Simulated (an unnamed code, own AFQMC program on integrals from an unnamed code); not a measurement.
# BSiH3 (singlet): AFQMC on the coupled-cluster ladder at scale of all distances = 1.116, cc-pVDZ, part 2 of 2

unnamed code, Gaussian basis, and an in-house AFQMC program on its integrals; all values are calculated; cc-pVDZ, frozen cores. Earlier steps stand in the parts before.

### 13 UHF

File in.yaml:

```yaml
crystal:
  periodic: [false, false, false]
  atoms:
    - {symbol: Si, position_ang: [-0.571599, -0.004941, 0.000482]}
    - {symbol: B, position_ang: [1.803796, 0.015593, -0.001522]}
    - {symbol: H, position_ang: [-1.153537, 1.554493, 0.003265]}
    - {symbol: H, position_ang: [-1.132095, -0.794014, 1.354625]}
    - {symbol: H, position_ang: [-1.134416, -0.790044, -1.355005]}
basis:
  gaussian: {orbitals: cc-pVDZ}
magnetization: {spin_polarized: true, initial_magnetization: 0}
hamiltonian: {xc: hf}
output: {orbitals: {seedname: orbitals}}
```

Started as:

```console
$ dft run in.yaml --threads 1 --pin off --events-out ev --progress --plain --max-ram 1382MiB
```

Log:

```text
Functional definition: HF
  name "HF"
  cite "Fock, Z. Phys. 61, 126 (1930) doi:10.1007/BF01340294"
  parent pbe
  exchange = exact_x
  correlation = 0
450 factors; integrals over basis functions are off by at most 1.0e-3 eV
mean field evaluation 1: about -8575.1267 eV, gradient 8.1e0 eV
mean field evaluation 2: about -8575.1407 eV, gradient 8.1e0 eV
mean field evaluation 4: about -8576.3412 eV, gradient 1.1e0 eV
mean field evaluation 8: about -8576.3726 eV, gradient 2.3e-3 eV
mean field evaluation 16: about -8576.4655 eV, gradient 6.4e-1 eV
mean field evaluation 32: about -8576.5690 eV, gradient 8.8e-6 eV
mean field evaluation 64: about -8576.5690 eV, gradient 1.3e-2 eV
mean field evaluation 96: about -8576.5690 eV, gradient 5.6e-5 eV
mean field evaluation 128: about -8576.5673 eV, gradient 1.8e-1 eV
mean field -8576.56898079 eV, -315.1830966366 hartree, gradient 8.8e-6 eV, S^2 0.533973; 5 other end points of the search recorded, 0 dependent functions left out
reference -8576.56898079 eV, -315.1830966366 hartree; 11, 11 occupied and 36, 36 virtual orbitals, 450 factors
Total energy: -8576.56898079 eV, -315.1830966366 hartree
```

It took 0.81 s on 1 thread of Intel Xeon 6975P-C (Granite Rapids), shared host.

From the report: ⟨S²⟩ of the determinant 0.534 (pure singlet: 0.00). The determinant is far from a pure spin state, so its energy mixes those of several spin states (harmless only where they are near-degenerate, as at dissociation).

### 14 CCSD(T) on UHF

in.yaml, as its differences from that of step 13:

```diff
@@ -11,3 +11,2 @@
 magnetization: {spin_polarized: true, initial_magnetization: 0}
-hamiltonian: {xc: hf}
-output: {orbitals: {seedname: orbitals}}
+correlation: {method: ccsd_t, electrons: outside_noble_gas, hamiltonian_folder: ham}
```

Launched as before.

Log, cut to the lines that bear on the results:

```text
Functional definition: HF
  name "HF"
  cite "Fock, Z. Phys. 61, 126 (1930) doi:10.1007/BF01340294"
  parent pbe
[...]
450 factors; integrals over basis functions are off by at most 1.0e-3 eV
[...]
mean field -8576.56898083 eV, -315.1830966384 hartree, gradient 1.1e-9 eV, S^2 0.533971; 7 other end points of the search recorded, 0 dependent functions left out
determinant -8576.56898083 eV, -315.1830966384 hartree, with singles and doubles -8582.03456834 eV, -315.3839532745 hartree
determinant -8575.61341599 eV, -315.1479802782 hartree, with singles and doubles -8580.79015967 eV, -315.3382220993 hartree
determinant -8576.37255894 eV, -315.1758782670 hartree, with singles and doubles -8582.15012296 eV, -315.3881998286 hartree
6 core orbitals not correlated: weight in the atoms' cores, before any rotation towards them, 1.000 or more for the frozen orbitals, at most 0.000 for the correlated occupied ones
reference -8576.56898083 eV, -315.1830966384 hartree; 5, 5 occupied and 36, 36 virtual orbitals, 450 factors
second order -4.02121118 eV of doubles, -0.00000000 eV of singles
cycle   1  -5.47155343 eV  change   -6.0e-3 eV  update   1.5e-2
[...]
cycle  12  -5.57254903 eV  change   -3.7e-6 eV  update   9.8e-6
perturbative correction -0.17185235 eV, -0.0063154574 hartree
Total energy: -8582.31338222 eV, -315.3941994955 hartree
```

Run time: 2.7 s. Hardware: 1 thread of Intel Xeon 6975P-C (Granite Rapids), shared host.

From the report: ⟨S²⟩ of the determinant 0.534 (pure singlet: 0.00); correlation -5.7444 eV; T1 0.109; largest double amplitude 0.10. The determinant is far from a pure spin state, so its energy mixes those of several spin states (harmless only where they are near-degenerate, as at dissociation).

This run also writes the integrals to the folder ham.

### 15 CCSDT(Q) on UHF

in.yaml, as its differences from that of step 14:

```diff
@@ -11,2 +11,2 @@
 magnetization: {spin_polarized: true, initial_magnetization: 0}
-correlation: {method: ccsd_t, electrons: outside_noble_gas, hamiltonian_folder: ham}
+correlation: {method: ccsdt_q, electrons: outside_noble_gas}
```

Launched as before.

Log, cut to the lines that bear on the results:

```text
Functional definition: HF
  name "HF"
  cite "Fock, Z. Phys. 61, 126 (1930) doi:10.1007/BF01340294"
  parent pbe
[...]
901 factors; integrals over basis functions are off by at most 1.2e-7 eV
[...]
mean field -8576.56899320 eV, -315.1830970930 hartree, gradient 7.2e-9 eV, S^2 0.533975; 9 other end points of the search recorded, 0 dependent functions left out
determinant -8576.56899320 eV, -315.1830970930 hartree, with singles and doubles -8582.03457869 eV, -315.3839536547 hartree
determinant -8575.61343630 eV, -315.1479810244 hartree, with singles and doubles -8580.79018361 eV, -315.3382229793 hartree
determinant -8576.37256789 eV, -315.1758785957 hartree, with singles and doubles -8582.15013678 eV, -315.3882003365 hartree
6 core orbitals not correlated: weight in the atoms' cores, before any rotation towards them, 1.000 or more for the frozen orbitals, at most 0.000 for the correlated occupied ones
reference -8576.56899320 eV, -315.1830970930 hartree; 5, 5 occupied and 36, 36 virtual orbitals, 901 factors
second order -4.02126237 eV of doubles, -0.00000000 eV of singles
cycle   1  -4.86617809 eV  change   -8.4e-1 eV  update   9.4e-2
[...]
cycle  28  -5.78505530 eV  change   -7.0e-7 eV  update   2.9e-7
perturbative correction -0.00995974 eV, -0.0003660137 hartree
Total energy: -8582.36400824 eV, -315.3960599676 hartree
```

Run time: 31 s. Hardware: 1 thread of Intel Xeon 6975P-C (Granite Rapids), shared host; peak memory 0.41 GiB.

From the report: ⟨S²⟩ of the determinant 0.534 (pure singlet: 0.00); correlation -5.7950 eV; T1 0.115; largest double amplitude 0.10. The determinant is far from a pure spin state, so its energy mixes those of several spin states (harmless only where they are near-degenerate, as at dissociation).

### 16 Phaseless AFQMC, CISD trial on UHF

It reads the integrals that the CCSD(T) run on this determinant wrote.

Started as:

```console
$ afqmc ham --method phaseless --trial cisd --walkers 60 --populations 1 --least-time 40 --time-step 0.005 --steps-per-block 50 --equilibration-blocks 28 --max-blocks 300 --target-error 0.00038 --factor-cut 1e-05 --start spin_pure --seed 5443 --release-times 0.24,0.51,0.99,1.62,2.4 --release-step 0.03 --release-every 4 --taylor-order 6
```

Log:

```text
orbitals 41  electrons 5 5  factors 302 of 450
reference energy -315.18309664 Eh
CCSD correlation -0.20478593 Eh in 16 cycles, weight of the determinant in the CISD state 0.6628
energy of the start -315.348528 Eh
 block  time / (1/Eh)  mean weight  energy / Eh
     1     0.250  1.0014  -315.360652
     2     0.500  1.0001  -315.369650
     3     0.750  0.9999  -315.375696
     4     1.000  0.9999  -315.384262
     5     1.250  0.9979  -315.389582
     6     1.500  0.9999  -315.386425
     7     1.750  1.0002  -315.385659
     8     2.000  0.9986  -315.383262
     9     2.250  1.0000  -315.386383
    10     2.500  1.0006  -315.390887
    17     4.250  1.0001  -315.387365
    25     6.250  1.0012  -315.389290
    33     8.250  1.0004  -315.385839
    41    10.250  0.9998  -315.400188
    49    12.250  0.9992  -315.391485
    57    14.250  0.9988  -315.389456
    65    16.250  0.9995  -315.391346
    73    18.250  0.9987  -315.394611
    81    20.250  0.9985  -315.381142
    89    22.250  0.9994  -315.390847
    97    24.250  0.9993  -315.402211
   105    26.250  1.0016  -315.394922
   113    28.250  0.9999  -315.390889
   121    30.250  0.9995  -315.393450
   129    32.250  1.0008  -315.390467
   137    34.250  0.9990  -315.391940
   145    36.250  1.0003  -315.400206
   153    38.250  0.9991  -315.385887
   161    40.250  1.0015  -315.383971
   169    42.250  0.9994  -315.391692
   177    44.250  0.9995  -315.395968
   185    46.250  1.0024  -315.397765
   193    48.250  1.0006  -315.398916
   201    50.250  1.0012  -315.399377
   209    52.250  1.0007  -315.387791
   217    54.250  1.0020  -315.389982
   225    56.250  1.0031  -315.394455
   233    58.250  0.9996  -315.389254
   241    60.250  1.0023  -315.395530
   249    62.250  1.0018  -315.407110
   257    64.250  1.0002  -315.393744
   265    66.250  0.9989  -315.395483
   273    68.250  0.9978  -315.390757
   281    70.250  1.0022  -315.387774
   289    72.250  1.0007  -315.392866
   297    74.250  1.0022  -315.391832
   305    76.250  1.0012  -315.397852
   313    78.250  0.9986  -315.402385
   321    80.250  1.0007  -315.385067
blocks merged  error / Eh  count
     1  0.000319  300
     2  0.000401  150
     4  0.000518  75
     8  0.000561  37
    16  0.000476  18
    32  0.000551  9
released: time / (1/Eh)  energy / Eh  error  mean overlap
  0.24  -315.394824  0.000633  0.9933
  0.51  -315.395368  0.000527  0.9953
  0.99  -315.395860  0.000628  0.9929
  1.62  -315.395373  0.000961  1.0018
  2.40  -315.397943  0.001063  0.9648
energy -315.394490 +/- 0.000561 Eh
```

Hardware: 1 thread of Intel Xeon 6975P-C (Granite Rapids), shared host.

Energy -8582.3213 ± 0.0153 eV. Caveats: constraint bias not in the error.

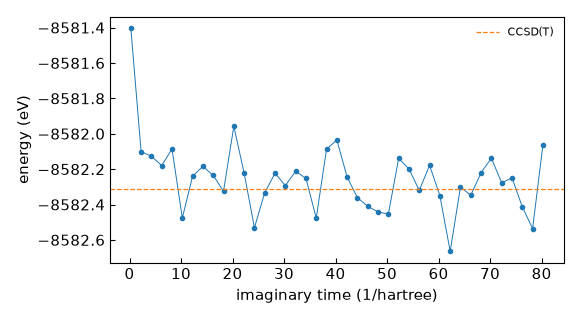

Block energies along the walk.

### 17 Phaseless AFQMC, single-determinant trial on UHF

It reads the integrals that the CCSD(T) run on this determinant wrote.

Started as:

```console
$ afqmc ham --method phaseless --trial hf --walkers 120 --populations 1 --least-time 40 --time-step 0.005 --steps-per-block 20 --equilibration-blocks 112 --max-blocks 600 --target-error 0.00114 --factor-cut 1e-05 --start spin_pure --seed 5239 --taylor-order 6
```

Log:

```text
orbitals 41  electrons 5 5  factors 302 of 450
reference energy -315.18309664 Eh
CCSD correlation -0.20478593 Eh in 16 cycles, weight of the determinant in the CISD state 0.6628
energy of the start -315.186809 Eh
 block  time / (1/Eh)  mean weight  energy / Eh
     1     0.100  1.0003  -315.215243
     2     0.200  1.0016  -315.240951
     3     0.300  1.0010  -315.263653
     4     0.400  1.0010  -315.278435
     5     0.500  0.9999  -315.290045
     6     0.600  1.0007  -315.301971
     7     0.700  1.0001  -315.310051
     8     0.800  0.9993  -315.327977
     9     0.900  1.0001  -315.340396
    10     1.000  1.0007  -315.344576
    18     1.800  0.9997  -315.356594
    35     3.500  1.0007  -315.394872
    52     5.200  0.9985  -315.387989
    69     6.900  1.0009  -315.384962
    86     8.600  0.9994  -315.375860
   103    10.300  1.0013  -315.435225
   120    12.000  1.0010  -315.398735
   137    13.700  1.0003  -315.403057
   154    15.400  1.0008  -315.394503
   171    17.100  1.0015  -315.388925
   188    18.800  0.9993  -315.381573
   205    20.500  1.0006  -315.372897
   222    22.200  1.0000  -315.385210
   239    23.900  0.9998  -315.396132
   256    25.600  1.0014  -315.381269
   273    27.300  0.9997  -315.368730
   290    29.000  1.0008  -315.405235
   307    30.700  0.9998  -315.384950
   324    32.400  1.0001  -315.388907
   341    34.100  0.9999  -315.388483
   358    35.800  1.0007  -315.392829
   375    37.500  0.9991  -315.389283
   392    39.200  1.0009  -315.388291
   409    40.900  1.0007  -315.390171
   426    42.600  1.0010  -315.383347
   443    44.300  0.9995  -315.392231
   460    46.000  1.0006  -315.416305
   477    47.700  0.9998  -315.374870
   494    49.400  1.0003  -315.377157
   511    51.100  0.9986  -315.423369
   528    52.800  0.9993  -315.393521
   545    54.500  1.0030  -315.390174
   562    56.200  0.9984  -315.390122
   579    57.900  1.0012  -315.408853
   596    59.600  1.0010  -315.376038
   613    61.300  0.9997  -315.379985
   630    63.000  0.9999  -315.392046
   647    64.700  0.9984  -315.381560
   664    66.400  1.0000  -315.400943
   681    68.100  1.0000  -315.403388
   698    69.800  1.0005  -315.390314
blocks merged  error / Eh  count
     1  0.000485  600
     2  0.000647  300
     4  0.000840  150
     8  0.001074  75
    16  0.001282  37
    32  0.001251  18
    64  0.001574  9
energy -315.390701 +/- 0.001282 Eh
```

Hardware: 1 thread of Intel Xeon 6975P-C (Granite Rapids), shared host.

Energy -8582.2182 ± 0.0349 eV. Caveats: constraint bias not in the error.

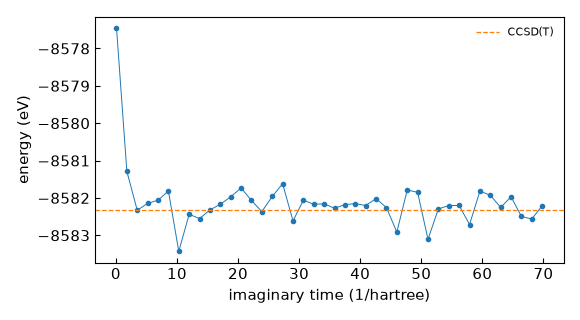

Block energies along the walk.

### 18 Free-projection AFQMC, CISD trial on UHF

It reads the integrals that the CCSD(T) run on this determinant wrote.

Started as:

```console
$ afqmc ham --method free --trial cisd --walkers 60 --time-step 0.03 --max-blocks 80 --target-error 0.00038 --factor-cut 1e-05 --seed 4530 --times 0,0.21,0.42,0.81,1.2,1.8,2.4,3 --taylor-order 8
```

Log:

```text
orbitals 41  electrons 5 5  factors 302 of 450
reference energy -315.18309664 Eh
CCSD correlation -0.20478593 Eh in 16 cycles, weight of the determinant in the CISD state 0.6628
repeat  energy at the last time / Eh  error
    10  -315.398295  0.001884
    20  -315.397147  0.001366
    30  -315.396654  0.001276
    40  -315.396368  0.001086
    50  -315.397053  0.001013
    60  -315.396426  0.001009
    70  -315.396168  0.000914
    80  -315.396162  0.000907
time / (1/Eh)  energy / Eh  error  mean overlap
  0.00  -315.388000  0.000274  1.5094
  0.21  -315.389969  0.000334  1.5156
  0.42  -315.391794  0.000379  1.5020
  0.81  -315.393252  0.000411  1.5153
  1.20  -315.393845  0.000436  1.5225
  1.80  -315.394596  0.000659  1.5256
  2.40  -315.395816  0.000748  1.5165
  3.00  -315.396162  0.000907  1.5092
energy -315.396162 +/- 0.000907 Eh
```

Energy -8582.3668 ± 0.0247 eV. Caveats: remainder of the start not in the error; start is not spin pure; error above the target.

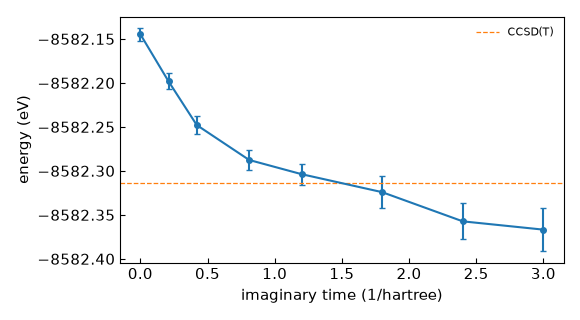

Energy against projection time, with error bars.

### 19 All levels side by side

On the RHF determinant, counted from CCSDT(Q) (a yardstick, not exact):

```
                                                             level  energy (eV)  from CCSDT(Q) (kcal/mol)  statistical error (kcal/mol)
                                                                HF   -8576.3726                   +138.16                                       
                                                               MP2   -8580.7320                    +37.63                                       
                                                              CCSD   -8582.1499                     +4.94                                       
                                                           CCSD(T)   -8582.3155                     +1.12                                       
                                                          CCSDT(Q)   -8582.3640                      0.00                                       
               Phaseless AFQMC, CISD trial, step 0.005, 60 walkers   -8582.3491                     +0.34                          0.34
Phaseless AFQMC, single-determinant trial, step 0.005, 120 walkers   -8582.2999                     +1.48                          0.70
          Free-projection AFQMC, CISD trial, step 0.03, 60 walkers   -8582.3684                     -0.10                          0.31
```

On the UHF determinant, counted from CCSDT(Q) (a yardstick, not exact):

```csv
level,energy (eV),from CCSDT(Q) (kcal/mol),statistical error (kcal/mol)
HF,-8576.5690,+133.64,
MP2,-8580.5902,+40.91,
CCSD,-8582.1415,+5.13,
CCSD(T),-8582.3134,+1.17,
CCSDT(Q),-8582.3640,0.00,
"Phaseless AFQMC, CISD trial, step 0.005, 60 walkers",-8582.3213,+0.99,0.35
"Phaseless AFQMC, single-determinant trial, step 0.005, 120 walkers",-8582.2182,+3.36,0.80
"Free-projection AFQMC, CISD trial, step 0.03, 60 walkers",-8582.3668,-0.06,0.57
```

The functionals' totals stand on their own zeros and serve differences with other points: PBE -8591.816 eV; r2SCAN -8595.835 eV; PBE0 -8592.753 eV; B3LYP -8597.999 eV; wB97M-V -8595.974 eV; B2PLYP -8592.704 eV.

### 20 Summary of results

The summary covers parts 1 to 2.

| quantity | value |
| --- | --- |
| CCSD(T) on RHF from CCSDT(Q) | +1.12 kcal/mol |
| Phaseless AFQMC, CISD trial on RHF from CCSDT(Q) | +0.34 ± 0.34 kcal/mol |
| Phaseless AFQMC, single-determinant trial on RHF from CCSDT(Q) | +1.48 ± 0.70 kcal/mol |
| Free-projection AFQMC, CISD trial on RHF from CCSDT(Q) | -0.10 ± 0.31 kcal/mol |
| CCSD(T) on UHF from CCSDT(Q) | +1.17 kcal/mol |
| Phaseless AFQMC, CISD trial on UHF from CCSDT(Q) | +0.99 ± 0.35 kcal/mol |
| Phaseless AFQMC, single-determinant trial on UHF from CCSDT(Q) | +3.36 ± 0.80 kcal/mol |
| Free-projection AFQMC, CISD trial on UHF from CCSDT(Q) | -0.06 ± 0.57 kcal/mol |

In words: On RHF the phaseless walk with the CISD trial lies +0.34 kcal/mol from CCSDT(Q), within three error bars. Free projection has no constraint; at the last time it gives -0.10 ± 0.31 kcal/mol. On UHF the phaseless walk with the CISD trial lies +0.99 kcal/mol from CCSDT(Q), within three error bars. Free projection has no constraint; at the last time it gives -0.06 ± 0.57 kcal/mol, and from a start that isn't spin pure other spins can mix in. Error bars are statistical and leave out the constraint, the time step and what remains of the start.
